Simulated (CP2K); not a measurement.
## Tc: 6 runs along one coordinate

System: Tc (P6₃/mmc, 2 atoms in the cell).
Method: Kohn-Sham DFT of a periodic cell, PBEsol, GTH-PBE with UZH-TZVP basis, no spin polarisation (CP2K 2026.2).

The 6 runs differ only in the geometry, by an even scaling of the cell at fixed fractional positions. The structure derives from an entry of the Crystallography Open Database.

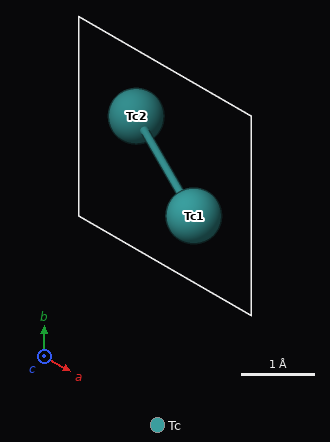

Figure 1. The structure of run 4 (ball-and-stick view of the cell of the calculation, along the c axis; atoms are numbered from 1 in the order of the input). An atom can appear more than once, as a periodic image.

**Input of run 4**
```
&GLOBAL
  PROJECT tc_eos
  RUN_TYPE ENERGY_FORCE
  PRINT_LEVEL LOW
&END GLOBAL
&FORCE_EVAL
  METHOD QS
  STRESS_TENSOR ANALYTICAL
  &DFT
    BASIS_SET_FILE_NAME BASIS_MOLOPT_UZH
    POTENTIAL_FILE_NAME POTENTIAL_UZH
    WFN_RESTART_FILE_NAME previous-RESTART.kp
    &MGRID
      CUTOFF 450
      REL_CUTOFF 60
      NGRIDS 5
    &END MGRID
    &QS
      METHOD GPW
      EPS_DEFAULT 1.0E-10
    &END QS
    &KPOINTS
      SCHEME MONKHORST-PACK 11 11 6
      GAMMA_CENTERED T
      SYMMETRY T
      SYMMETRY_BACKEND SPGLIB
    &END KPOINTS
    &SCF
      SCF_GUESS RESTART
      EPS_SCF 1.0E-6
      MAX_SCF 100
      ADDED_MOS 16
      CHOLESKY OFF
      EPS_EIGVAL 1.0E-7
      &DIAGONALIZATION ON
        ALGORITHM STANDARD
      &END DIAGONALIZATION
      &MIXING ON
        METHOD BROYDEN_MIXING
        ALPHA 0.4
        BETA 1.5
        NBUFFER 8
      &END MIXING
      &SMEAR ON
        METHOD FERMI_DIRAC
        ELECTRONIC_TEMPERATURE [K] 580.226
      &END SMEAR
    &END SCF
    &XC
      &XC_FUNCTIONAL
        &GGA_X_PBE_SOL
        &END GGA_X_PBE_SOL
        &GGA_C_PBE_SOL
        &END GGA_C_PBE_SOL
      &END XC_FUNCTIONAL
    &END XC
    &PRINT
      &KPOINTS ON
      &END KPOINTS
      &MULLIKEN ON
      &END MULLIKEN
      &MO ON
        ENERGIES T
        OCCUPATION_NUMBERS T
        &EACH
          QS_SCF 0
        &END EACH
        ADD_LAST NUMERIC
      &END MO
    &END PRINT
  &END DFT
  &SUBSYS
    &CELL
      A 2.7581462242 0.0000000000 0.0000000000
      B -1.3790731121 2.3886246975 0.0000000000
      C 0.0000000000 0.0000000000 4.4271266766
      PERIODIC XYZ
    &END CELL
    &COORD
      SCALED
      Tc  0.6666666667 0.3333333333 0.7500000000
      Tc  0.3333333333 0.6666666667 0.2500000000
    &END COORD
    &KIND Tc
      BASIS_SET TZVP-MOLOPT-PBE-GTH-q15
      POTENTIAL GTH-PBE-q15
    &END KIND
    &PRINT
      &ATOMIC_COORDINATES ON
      &END ATOMIC_COORDINATES
      &CELL ON
      &END CELL
    &END PRINT
  &END SUBSYS
  &PRINT
    &FORCES ON
    &END FORCES
    &STRESS_TENSOR ON
    &END STRESS_TENSOR
  &END PRINT
&END FORCE_EVAL
```

Command:
```bash
OMP_NUM_THREADS=1 cp2k.psmp -i tc_eos.inp -o tc_eos.out
```

Run 3 differs from it as follows:
```diff
-      A 2.7581462242 0.0000000000 0.0000000000
-      B -1.3790731121 2.3886246975 0.0000000000
-      C 0.0000000000 0.0000000000 4.4271266766
+      A 2.7216101842 0.0000000000 0.0000000000
+      B -1.3608050921 2.3569835587 0.0000000000
+      C 0.0000000000 0.0000000000 4.3684823321
```

**Results, with one run withheld**

| run | volume per atom (Å³) | free energy per atom, from the lowest run given (meV) | pressure (GPa) |
| --- | --- | --- | --- |
| 1 | 13.440 | 36.17 | 20.25 |
| 2 | 13.726 | 7.54 | 11.98 |
| 3 | 14.011 | ? | ? |
| 4 | 14.583 | 0.00 | −8.06 |
| 5 | 14.869 | 19.25 | −13.41 |
| 6 | 15.155 | 47.52 | −18.18 |

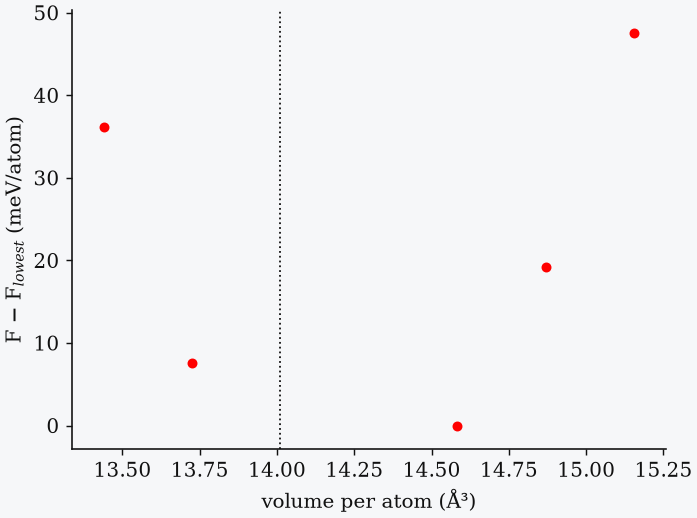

Figure 2. Free energy per atom of the runs given; the dotted line marks run 3.

Fit the runs given and predict run 3.

A cubic polynomial in V^(−2/3) (the Birch–Murnaghan form), fitted to the 5 runs given, misses them by at most 0.01 meV per atom. With x = V^(−2/3) − 0.16951 Å⁻², it reads F = −8.6648 − 2203.6 x + 1.1077e+06 x² + 1.4713e+06 x³ (meV per atom). At run 3 it gives −7.05 meV per atom, and the run itself gives −7.09. The slope of the fit gives a pressure −dF/dV of 4.57 GPa there, and the run prints 4.55 GPa. The fit has its minimum at 14.204 Å³ per atom, where V d²F/dV² gives 324 GPa. Cell shape and fractional positions are held, so this is the stiffness under even scaling; the relaxed bulk modulus wasn't computed.

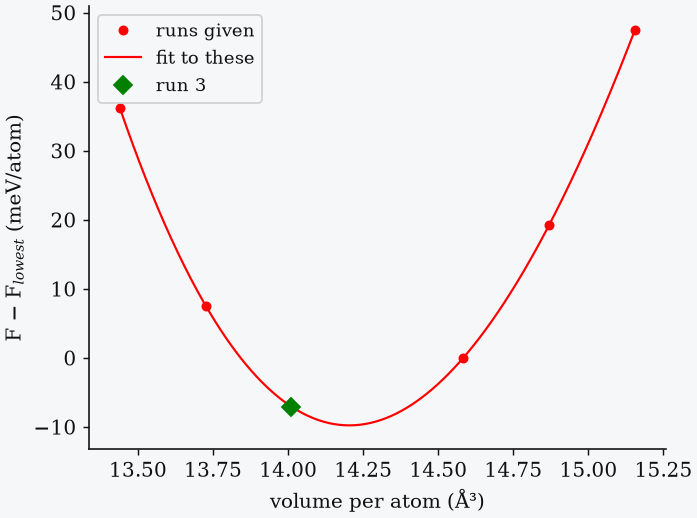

Figure 3. The fit and the withheld run.

**Some lines of the output (run 3)**
```
[...]
 CELL| Volume [angstrom^3]:                                            28.022899
 CELL_REF| Volume [angstrom^3]:                                        28.022899
                        Smear method:                                FERMI_DIRAC
  Step     Update method      Time    Convergence         Total energy    Change
  Fermi energy:                                                 0.67818402473162
  Total energy:                                              -160.14470744716951
  Total energy (extrapolated to T->0):                       -160.14440324160887
 MO| E(Fermi):            0.678184 a.u.         18.454326 eV
```

Time and hardware: 6 timed runs behind this (PBEsol single point; inputs of 2 atoms) needed 98 s to 1.9 min of wall time each (median 1.7 min), on one thread of Arm Neoverse V2. The hosts were shared, so the times are rough.
